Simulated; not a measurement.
# BaS: 7 runs along one coordinate

System: BaS (Fm-3m, 2 atoms in the cell).
Method: DFT, r2SCAN, PAW with the program's default frozen-core files, scalar-relativistic; levels at fixed fractional wave vectors of a strained or displaced cell, no spin polarisation.

The 7 runs differ only in the geometry, by an even scaling of the cell at fixed fractional positions. The structure derives from an entry of the Crystallography Open Database.

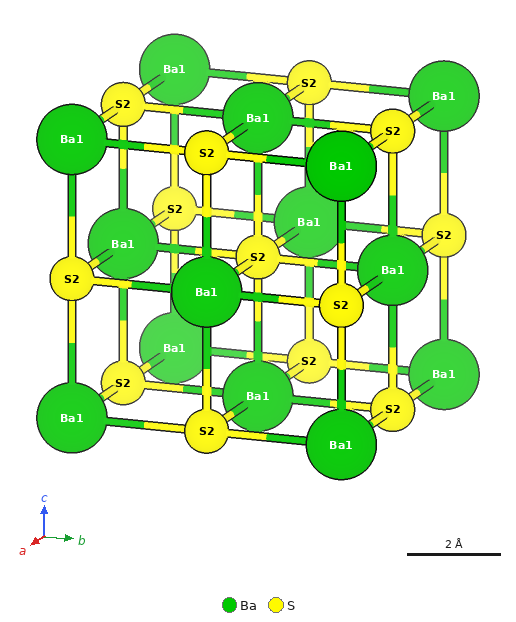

Figure 1. The structure of run 4 (ball-and-stick view of the cell 4 times as large as that of the calculation, set on its symmetry axes, seen slightly off an axis; atoms are numbered from 1 in the order of the input).

## Input of run 4
```yaml
crystal:
  lattice:
    - [3.13251323193, 3.13251323193, 0.0]
    - [-3.13251323193, 3.13251323193, 0.0]
    - [0.0, 3.13251323193, 3.13251323193]
  atoms:
    - { symbol: Ba, position: [0.0, 0.0, 0.0] }
    - { symbol: S, position: [0.5, 0.5, 0.0] }
kpoints:
  mp_grid: { grid: [6, 6, 6] }
scf:
  occupations: { method: fixed }
  convergence: { dr2_threshold: 1.0e-10 }
hamiltonian:
  xc: r2scan
  pseudopotentials: { kind: paw }
output:
  forces: true
  stress: true
  eigenstates:
    kpoints:
      - [0.0, 0.0, 0.0]
      - [-0.5, 0.5, 0.0]
      - [-0.5, -0.5, -0.5]
      - [0.0, 0.0, -0.5]
      - [0.0, -0.5, -0.5]
      - [0.0, 0.5, 0.0]
      - [-0.5, 0.0, 0.0]
      - [-0.5, 0.0, -0.5]
  eigenvalues: true
```

Command:
```bash
dft run input.yaml --threads 1 --pin off --max-ram 3072MiB --backend cpu --events-out ev --progress --plain --runs-dir out
```

Lattice vectors (Å) and fractional positions of run 4:
```
   3.132513    3.132513    0.000000
  -3.132513    3.132513    0.000000
   0.000000    3.132513    3.132513
Ba  0.000000  0.000000  0.000000
S   0.500000  0.500000  0.000000
```

Run 5 differs from it as follows:
```diff
-    - [3.13251323193, 3.13251323193, 0.0]
-    - [-3.13251323193, 3.13251323193, 0.0]
-    - [0.0, 3.13251323193, 3.13251323193]
+    - [3.16894746706, 3.16894746706, 0.0]
+    - [-3.16894746706, 3.16894746706, 0.0]
+    - [0.0, 3.16894746706, 3.16894746706]
```

## Results, with one run withheld

| run | volume per atom (Å³) | free energy per atom, from the lowest run given (meV) | pressure (GPa) | gap on the mesh (eV) |
| --- | --- | --- | --- | --- |
| 1 | 26.842 | 244.13 | 14.99 | 2.07 |
| 2 | 28.303 | 131.20 | 10.00 | 2.27 |
| 3 | 29.400 | 73.37 | 6.98 | 2.37 |
| 4 | 30.738 | 28.04 | 3.98 | 2.46 |
| 5 | 31.823 | ? | ? | ? |
| 6 | 33.160 | 0.00 | −0.01 | 2.58 |
| 7 | 34.888 | 11.48 | −2.03 | 2.64 |

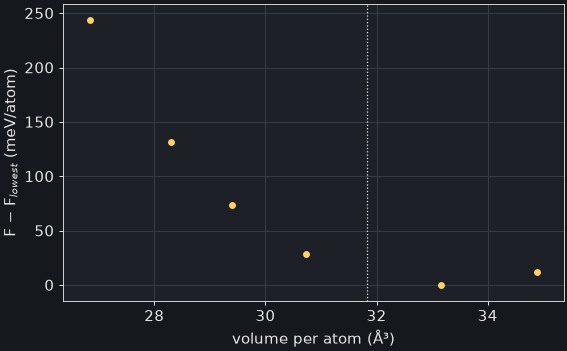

Figure 2. Free energy per atom of the runs given; the dotted line marks run 5.

Fit the runs given and predict run 5.

A cubic polynomial in V^(−2/3) (the Birch–Murnaghan form), fitted to the 6 runs given, misses them by at most 0.03 meV per atom. With x = V^(−2/3) − 0.10278 Å⁻², it reads F = 38.718 + 13241 x + 1.1438e+06 x² + 2.1263e+06 x³ (meV per atom). At run 5 it gives 7.99 meV per atom, and the run itself gives 8.00. The slope of the fit gives a pressure −dF/dV of 2.00 GPa there, and the run prints 2.00 GPa. The fit has its minimum at 33.155 Å³ per atom, where V d²F/dV² gives 44.6 GPa: the bulk modulus at this level, since symmetry fixes the shape and the positions. The gap on the mesh goes, without turning, from 2.07 eV in run 1 to 2.64 eV in run 7; run 5 has 2.52 eV. These are gaps of this functional on this mesh, which can miss the band edges; they aren't the measured gap.

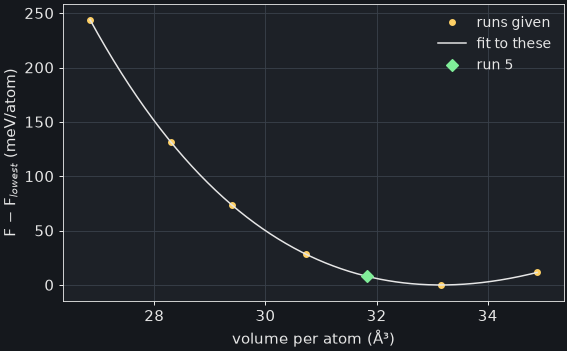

Figure 3. The fit and the withheld run.

## Output, shortened to warnings, some set-up lines, iterations and results (run 5)
```
Basis set: ecut = 500 eV, 1639 PW (Γ), exchange–correlation on 144×144×144 points (64 copies of the dense FFT grid, shifted against one another)
Symmetry: 48 space group operations
k-points: 16 of 216
Initial density: superposition of atomic densities (neutral atoms: chi_scale 0, normalization atom), corrected by the library's trained network
[...]
SCF iter   1: F=—  HF=-6875.059134 eV  |F-HF|=—  |Δ(HF+E_count)|=         —  Δρ=3.91e-3  dr2=9.70e-3  dr2_τ=6.11e-3  ethr=1.77e-3  ⟨swp⟩=5.5  Hψ=1146  notcnv=0  defer=24
SCF iter   2: F=—  HF=-6875.115257 eV  |F-HF|=—  |Δ(HF+E_count)|=   5.61e-2  Δρ=1.85e-3  dr2=1.24e-3  dr2_τ=1.65e-4  ethr=6.06e-5  ⟨swp⟩=3.0  Hψ=525  notcnv=0  defer=29
SCF iter   3: F=—  HF=-6875.115474 eV  |F-HF|=—  |Δ(HF+E_count)|=   2.17e-4  Δρ=6.53e-4  dr2=2.72e-4  dr2_τ=3.13e-5  ethr=7.75e-6  ⟨swp⟩=2.4  Hψ=344  notcnv=0  defer=29
SCF iter   4: F=—  HF=-6875.115483 eV  |F-HF|=—  |Δ(HF+E_count)|=   9.15e-6  Δρ=2.16e-4  dr2=1.62e-5  dr2_τ=1.73e-6  ethr=1.70e-6  ⟨swp⟩=2.2  Hψ=283  notcnv=0  defer=28
SCF iter   5: F=—  HF=-6875.115494 eV  |F-HF|=—  |Δ(HF+E_count)|=   1.13e-5  Δρ=3.85e-5  dr2=7.18e-7  dr2_τ=4.12e-8  ethr=1.02e-7  ⟨swp⟩=2.6  Hψ=322  notcnv=0  defer=16
SCF iter   6: F=—  HF=-6875.115495 eV  |F-HF|=—  |Δ(HF+E_count)|=   3.86e-7  Δρ=3.98e-6  dr2=8.46e-9  dr2_τ=2.40e-10  ethr=4.49e-9  ⟨swp⟩=2.8  Hψ=321  notcnv=0  defer=4
SCF iter   7: F=—  HF=-6875.115495 eV  |F-HF|=—  |Δ(HF+E_count)|=   1.53e-8  Δρ=4.94e-7  dr2=1.98e-10  dr2_τ=1.95e-11  ethr=5.29e-11  ⟨swp⟩=2.0  Hψ=320  notcnv=0  defer=4
SCF iter   8: F=-6875.115495 eV  HF=-6875.115495 eV  |F-HF|=4.55e-12  |Δ(HF+E_count)|=  4.04e-10  Δρ=7.41e-8  dr2=4.14e-12  dr2_τ=1.84e-13  ethr=1.00e-12  ⟨swp⟩=7.6  Hψ=1250  …
SCF 1 converged in 8 iterations: F = -6875.115495 eV  dr2 = 4.14e-12
NSCF: frozen V_eff on 8 k-points
SCF converged after 8 iterations
Free energy (F): -6875.115495 eV
Harris-Foulkes:  -6875.115495 eV  (|F-HF|=4.55e-12)
Internal energy: -6875.115495 eV  (E = F + TS)
E sigma→0 (E₀):  -6875.115495 eV
Fermi energy:    5.779114 eV
--- Per-component energies (eV) ---
  E_band       = -54.941466
  E_kinetic    = 277.227020
  E_local      = -392.070331  (includes V_loc(G=0)·N_el)
  E_nonlocal   = 83.864229
  E_hartree    = 124.578989
  E_xc         = -250.672531
  E_vxc        = -244.398635  (∫ρ·V_xc dr)
  E_paw        = -5861.111364  (= ΣΔE_a)
  E_vpaw       = -40.381758  (= ΣTr[D̂ρ^β])
  E_aug_tail   = 0.000000  (compensation charges beyond the density's cutoff)
  E_vtau       = 11.660025  (kinetic-family band-sum trace: ∫τ·v_τ [+ j·A + Jᵃ·Aᵃ] dr)
  E_ewald      = -856.892155
  E_core_change = -0.039351  (= ΣΔE_core)
  E_smearing   = -0.000000  (= −TS)
  E_closure    = 0.000000  (closes the sum)
  Σ components = -6875.115495   (vs F -6875.115495, Δ=0.00e0)
--- Forces (eV/Å), atoms counted from 1 ---
  atom   1  Ba    -0.00000000     0.00000000     0.00000000
  atom   2  S      0.00000000     0.00000000    -0.00000000
  max |Σ_I F_I| component: 5.85e-31 eV/Å
--- Stress (GPa, compression-positive) ---
        1.997313       0.000000      -0.000000
        0.000000       1.997313       0.000000
       -0.000000       0.000000       1.997313
  P = ⅓ Tr σ = 1.9973 GPa (19.973 kbar)
```

Run times: 7 timed runs behind this (inputs of 2 atoms) took 1.9 to 2.3 s of wall time each (median 2.2 s), on one thread of Intel Xeon 6975P-C (Granite Rapids). The hosts were shared, and the program was a development build.
